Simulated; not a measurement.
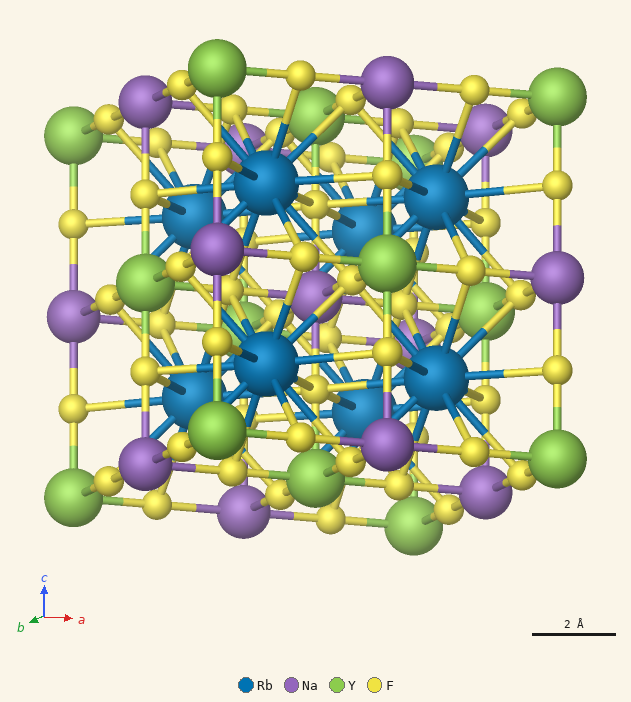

The structure as given in the input (ball-and-stick view of the cell 4 times as large as that of the calculation, set on its symmetry axes, seen at an oblique angle). An atom can appear more than once, as a periodic image.

**Single-point calculation, with input and output: Rb2NaYF6**

The run: single-point calculation of Rb2NaYF6 (10 atoms in the cell). Method and program: DFT, PBE, plane waves, PAW, no spin polarisation.

The structure derives from an entry of the Crystallography Open Database. The geometry comes from this level: r2SCAN (a point of a series of volumes). It belongs to a series of runs on one base structure; here: volume +4%. Figures and captions count atoms from 1; the log counts them from 0 in places.

### Input
```yaml
crystal:
  lattice:
    - [0.0, 4.47248697, 4.47248697]
    - [4.47248697, 0.0, 4.47248697]
    - [4.47248697, 4.47248697, 0.0]
  atoms:
    - { symbol: Rb, position: [0.25, 0.25, 0.25] }
    - { symbol: Rb, position: [0.75, 0.75, 0.75] }
    - { symbol: Na, position: [0.5, 0.5, 0.5] }
    - { symbol: "Y", position: [0.0, 0.0, 0.0] }
    - { symbol: F, position: [0.7553684771, 0.2446315229, 0.2446315229] }
    - { symbol: F, position: [0.2446315229, 0.7553684771, 0.2446315229] }
    - { symbol: F, position: [0.2446315229, 0.7553684771, 0.7553684771] }
    - { symbol: F, position: [0.7553684771, 0.2446315229, 0.7553684771] }
    - { symbol: F, position: [0.2446315229, 0.2446315229, 0.7553684771] }
    - { symbol: F, position: [0.7553684771, 0.7553684771, 0.2446315229] }
kpoints:
  mp_grid: { grid: [2, 2, 2] }
hamiltonian:
  xc: pbe
scf:
  occupations: { method: fermi_dirac, width: 0.02 }
  n_extra_bands: 6
output:
  forces: true
  stress: true
  eigenvalues: true
basis:
  ecutwfc: 260
```

Launched with:
```bash
dft run input.yaml --threads 2 --pin off --max-ram 3686MiB --backend cpu --events-out ev --progress --plain --runs-dir out
```

### What the program printed
```
Warning: basis.ecutwfc = 260 eV is below the records' recommended 420 eV, and the density's cutoff is lower with it unless basis.ecutrho_ratio is high enough to keep the records' density cutoff: compare with a run at a higher cutoff
scf.n_extra_bands = 6 over 40 filled bands (N_el = 80.0): the run solves 46 bands
Engine: dft, aarch64-unknown-linux-gnu
Pseudopotentials: kind: paw
Pseudopotential: Rb, paw, valence charge 9, recommended cutoff 420 eV (normal), Rb.paw
Pseudopotential: Na, paw, valence charge 9, recommended cutoff 420 eV (normal), Na.paw
Pseudopotential: Y, paw, valence charge 11, recommended cutoff 420 eV (normal), Y.paw
Pseudopotential: F, paw, valence charge 7, recommended cutoff 420 eV (normal), F.paw
Functional definition: PBE
  parameter kappa = 0.804
  parameter beta = 0.06672455060314922
  exchange = pbe_x(kappa = kappa, mu = beta*pi^2/3)
  correlation = pbe_c(beta = beta)
Crystal: 10 atoms, lattice volume = 178.928 Å³
Basis set: ecut = 260 eV, 1687 PW (Γ), exchange–correlation on 72×72×72 points (8 copies of the dense FFT grid, shifted against one another)
Bands: 46, of which v1, the nominal top of the filled ones, is band 40 counted from 1 (39 counted from 0)
Symmetry: 48 space group operations
Space group: Fm-3m (ITA 225), of the structure as read, at distance tolerance 5.6e-5 Å
k-points: 3 of 8
Non-local potential: Rb, projectors of the file, l = 0: 3, l = 1: 2, l = 2: 2
Non-local potential: Na, projectors of the file, l = 0: 3, l = 1: 2, l = 2: 1
Non-local potential: Y, projectors of the file, l = 0: 3, l = 1: 2, l = 2: 2, l = 3: 1
Non-local potential: F, projectors of the file, l = 0: 2, l = 1: 2, l = 2: 1
PAW form: soft (Blöchl's): semilocal exchange-correlation on the pseudo side does not see the compensation charge
PAW one-centre angular grid: Rb, 110 points (default); XC on 64 Gauss nodes
PAW one-centre angular grid: Na, 110 points (default); XC on 64 Gauss nodes
PAW one-centre angular grid: Y, 590 points (default); XC on 64 Gauss nodes
PAW one-centre angular grid: F, 110 points (default); XC on 64 Gauss nodes
Initial density: superposition of atomic densities (neutral atoms: chi_scale 0, normalization atom), corrected by the library's trained network
Initial wavefunctions: pseudopotential atomic-orbital guess
Functional: x = pbe(κ = 0.804, μ = 0.2195149727645171), c = pbe(β = 0.06672455060314922)
SCF iter   1: F=—  HF=-16723.651451 eV  |F-HF|=—  |Δ(HF+E_count)|=         —  Δρ=5.62e-2  dr2=1.56e0  ethr=1.77e-3  ⟨swp⟩=6.3  Hψ=573  notcnv=0
preconditioner: auto → Resta (q_TF=auto, 2.386 Å⁻¹)  ε∞=3.0  [insulator: Δε(μ)=6.135 eV  Ē_g=17.121 eV  σ=0.020 eV  W_gap=1.00  n_scr=50 (ndim 8)  ℏωp=24.2 eV  f_vac=0.085  D(μ)=0.00/eV (n_scr^D=0)  ε∞_Penn≈3.0]
SCF iter   2: F=—  HF=-16723.223202 eV  |F-HF|=—  |Δ(HF+E_count)|=   4.28e-1  Δρ=1.66e-2  dr2=2.07e-1  ethr=1.77e-3  ⟨swp⟩=2.3  Hψ=284  notcnv=0  defer=5
SCF iter   3: F=—  HF=-16723.211272 eV  |F-HF|=—  |Δ(HF+E_count)|=   1.19e-2  Δρ=9.39e-3  dr2=3.43e-2  ethr=2.59e-4  ⟨swp⟩=2.0  Hψ=200  notcnv=0  defer=5
SCF iter   4: F=—  HF=-16723.214675 eV  |F-HF|=—  |Δ(HF+E_count)|=   3.40e-3  Δρ=7.59e-4  dr2=2.21e-4  ethr=4.29e-5  ⟨swp⟩=2.3  Hψ=228  notcnv=0  defer=5
SCF iter   5: F=—  HF=-16723.214709 eV  |F-HF|=—  |Δ(HF+E_count)|=   3.44e-5  Δρ=7.76e-5  dr2=7.24e-6  ethr=2.76e-7  ⟨swp⟩=2.0  Hψ=240  notcnv=0  defer=5
SCF iter   6: F=—  HF=-16723.215096 eV  |F-HF|=—  |Δ(HF+E_count)|=   3.87e-4  Δρ=2.60e-5  dr2=7.36e-7  ethr=9.05e-9  ⟨swp⟩=2.0  Hψ=253  notcnv=0  defer=5
SCF iter   7: F=-16723.215096 eV  HF=-16723.215096 eV  |F-HF|=2.04e-8  |Δ(HF+E_count)|=   2.99e-7  Δρ=6.20e-6  dr2=6.20e-8  ethr=1.25e-10  ⟨swp⟩=9.3  Hψ=565  notcnv=0
SCF 1 converged in 7 iterations: F = -16723.215096 eV  dr2 = 6.20e-8
  greatest PAW one-centre occupation: 1.013 electrons in one spin orbital (limit 2), on the Na atom at site 2 (counted from 0), in its partial waves of l = 1
SCF converged after 7 iterations
Free energy (F): -16723.215096 eV
Harris-Foulkes:  -16723.215096 eV  (|F-HF|=2.04e-8)
Internal energy: -16723.215096 eV  (E = F + TS)
E sigma→0 (E₀):  -16723.215096 eV
Fermi energy:    4.854887 eV
--- Per-component energies (eV) ---
  E_band       = -701.672326
  E_kinetic    = 2126.252150
  E_local      = -6815.196819  (includes V_loc(G=0)·N_el)
  E_nonlocal   = 886.740075
  E_hartree    = 2405.972729
  E_xc         = -977.224986
  E_vxc        = -1168.606842  (∫ρ·V_xc dr)
  E_paw        = -9507.222206  (= ΣΔE_a)
  E_vpaw       = -542.868141  (= ΣTr[D̂ρ^β])
  E_aug_tail   = 0.058637  (compensation charges beyond the density's cutoff)
  E_ewald      = -4842.594675
  E_smearing   = -0.000000  (= −TS)
  E_closure    = 0.000000  (closes the sum)
  Σ components = -16723.215096   (vs F -16723.215096, Δ=0.00e0)
--- Forces (eV/Å), atoms counted from 1 ---
  atom   1  Rb     0.00000000    -0.00000000     0.00000000
  atom   2  Rb    -0.00000000     0.00000000    -0.00000000
  atom   3  Na    -0.00000000     0.00000000     0.00000000
  atom   4  Y      0.00000000     0.00000000     0.00000000
  atom   5  F     -0.41652290    -0.00000000    -0.00000000
  atom   6  F      0.00000000    -0.41652290     0.00000000
  atom   7  F      0.41652290     0.00000000    -0.00000000
  atom   8  F     -0.00000000     0.41652290    -0.00000000
  atom   9  F     -0.00000000    -0.00000000    -0.41652290
  atom  10  F     -0.00000000     0.00000000     0.41652290
  max |Σ_I F_I| component: 3.89e-16 eV/Å
--- Stress (GPa, compression-positive) ---
        0.833721       0.000000       0.000000
        0.000000       0.833721      -0.000000
        0.000000       0.000000       0.833721
  P = ⅓ Tr σ = 0.8337 GPa (8.337 kbar)
--- Band table (eV) ---
  k-point 0: bands = ["-45.0761", "-36.6487", "-21.2753", "-21.2397", "-18.7804", "-18.7804", "-18.7804", "-17.9958", "-17.9666", "-17.9666", "-16.9790", "-16.9790", "-16.9790", "-15.7122", "-15.7122", "-15.7122", "-5.5061", "-5.5061", "-5.5061", "-5.3385", "-5.3385", "-5.3385", "-0.3007", "0.2249", "0.2249", "0.3872", "0.3872", "0.3872", "0.6451", "0.6451", "0.6451", "1.0402", "1.0402", "1.0402", "1.5336", "1.5336", "1.5336", "1.5706", "1.5706", "1.5706", "8.1142", "9.8038", "9.8038", "9.8038", "10.6804", "10.6804"]
  k-point 1: bands = ["-45.0765", "-36.6486", "-21.2559", "-21.2545", "-18.7761", "-18.7306", "-18.7306", "-18.0829", "-18.0829", "-18.0777", "-16.8810", "-16.8735", "-16.8735", "-15.7851", "-15.7481", "-15.7481", "-5.4023", "-5.4023", "-5.3924", "-5.3924", "-5.3323", "-5.3294", "0.0096", "0.0538", "0.0538", "0.3970", "0.4142", "0.5034", "0.5034", "0.6788", "0.8484", "0.8484", "0.9822", "0.9822", "1.2385", "1.3336", "1.3336", "1.3448", "1.3448", "1.3537", "9.8764", "9.8764", "9.8889", "10.0815", "10.2886", "11.6813"]
  k-point 2: bands = ["-45.0772", "-36.6486", "-21.2613", "-21.2478", "-18.7898", "-18.7898", "-18.7784", "-18.0522", "-17.9671", "-17.9478", "-16.9871", "-16.9871", "-16.9853", "-15.7239", "-15.7239", "-15.7170", "-5.4395", "-5.4395", "-5.3925", "-5.3060", "-5.3060", "-5.2665", "-0.3797", "-0.0042", "0.1199", "0.2178", "0.5663", "0.5663", "0.6365", "0.7305", "0.7305", "0.9862", "0.9862", "1.0135", "1.0325", "1.1085", "1.1085", "1.2162", "1.2162", "1.4355", "9.8533", "9.9465", "9.9465", "10.1942", "10.8371", "11.1459"]
```

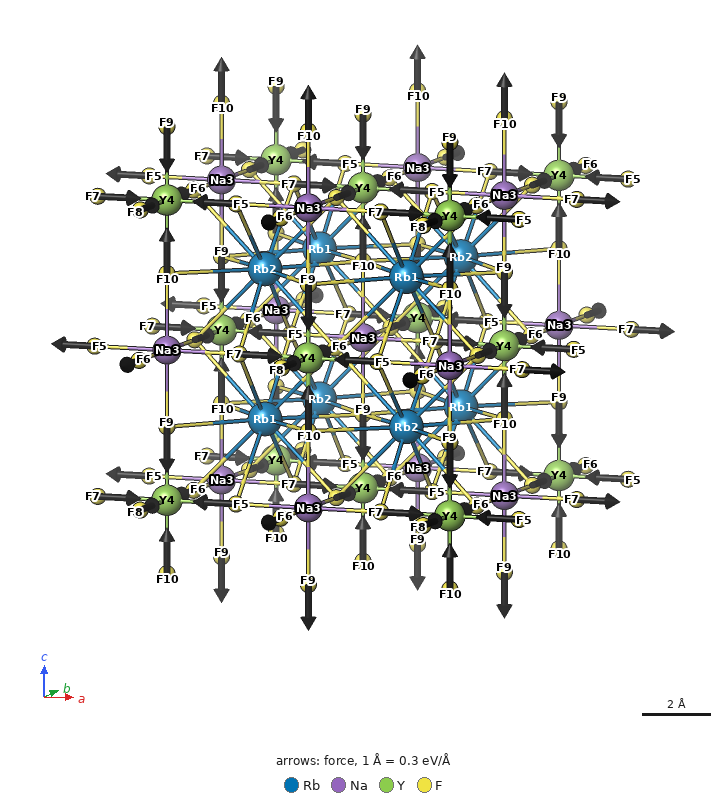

Forces on the atoms as black arrows (ball-and-stick view of the cell 4 times as large as that of the calculation, set on its symmetry axes, seen slightly off an axis; bonded neighbours outside the cell are drawn too; atoms are numbered from 1 in the order of the input). The largest act on all 6 F atoms (0.42 eV/Å). The geometry is not a stationary point of this energy.

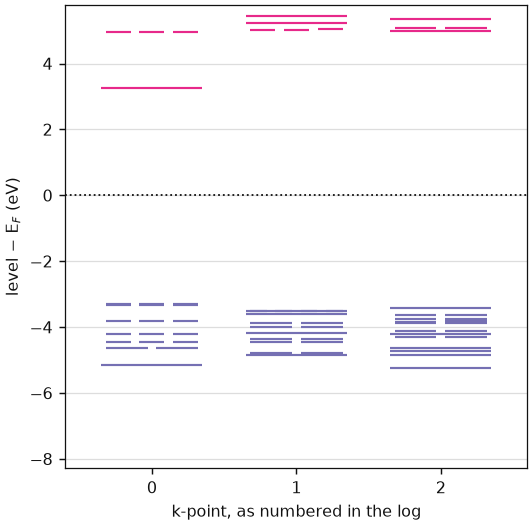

Kohn–Sham levels near the Fermi level (dotted) at the few k-points that the log prints; levels within 0.02 eV of each other stand side by side. Among these points the highest filled and lowest empty levels are 6.54 eV apart, which is the gap on the mesh.

### Key numbers

| quantity | value |
| --- | --- |
| outcome | converged |
| space group (tolerance 0.01 Å) | Fm-3m (225) |
| electrons treated | 80 |
| free energy | −16723.2151 eV |
| Fermi energy | 4.855 eV |
| gap on the k-point mesh | 6.54 eV |
| pressure | 0.83 GPa |
| largest force (length of the vector) | 0.417 eV/Å |
| hardware | 2 threads of Arm Neoverse V1, 24 GiB of memory available, shared host |
| wall time | 0.81 s (CPU time 1.4 s) |
| peak memory | 0.33 GiB |

### Notes

Warnings of the run: the cutoff is below the recommended one.
